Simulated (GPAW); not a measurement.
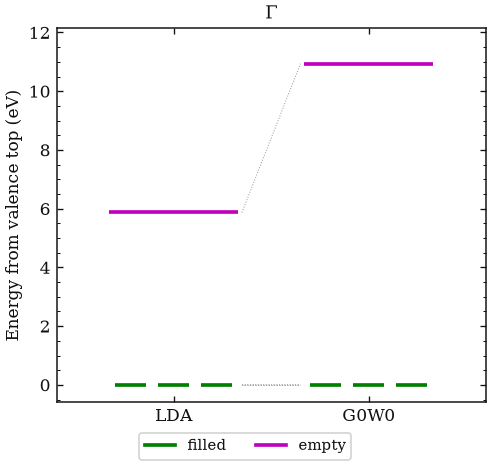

Levels at Γ in LDA and in G0W0, each set counted from its own valence top.

System: rocksalt NaF, space group Fm-3m, 2 atoms in the primitive cell; cubic a = 4.640 Å. Starting point: LDA, the program's PAW data sets (release 1.2.1) made for this functional, other valence, no spin polarisation, no spin-orbit coupling, 5×5×5 k mesh, 650 eV cutoff (GPAW 26.7.0). Many-body step: G0W0 with response ecut 200 eV, frequency ppa and response bands 160, extrapolated in the response cutoff.

Q: By how much does the gap open?

A: Over the k points computed, the smallest gap goes from 5.87 eV in LDA to 10.94 eV in G0W0, a change of +5.07 eV (+86 %).

Q: What are the quasiparticle weights at the band edges?

A: Z lies between 0.80 and 0.90 for the top filled and first empty levels.

| k point | LDA direct gap (eV) | G0W0 direct gap (eV) |
| --- | --- | --- |
| Γ | 5.87 | 10.94 |

The k mesh is coarse (spacing up to 0.47 Å⁻¹), so the values aren't converged. The quasiparticle gap is taken among the few k points that were corrected. The long-wavelength limit can be off by a per cent or two. The mesh is finite, so these values aren't fully converged.

The GPAW run behind this (2 atoms in its input) took 3.4 min of wall time on one thread of Arm Neoverse V1. The host was shared with other jobs.
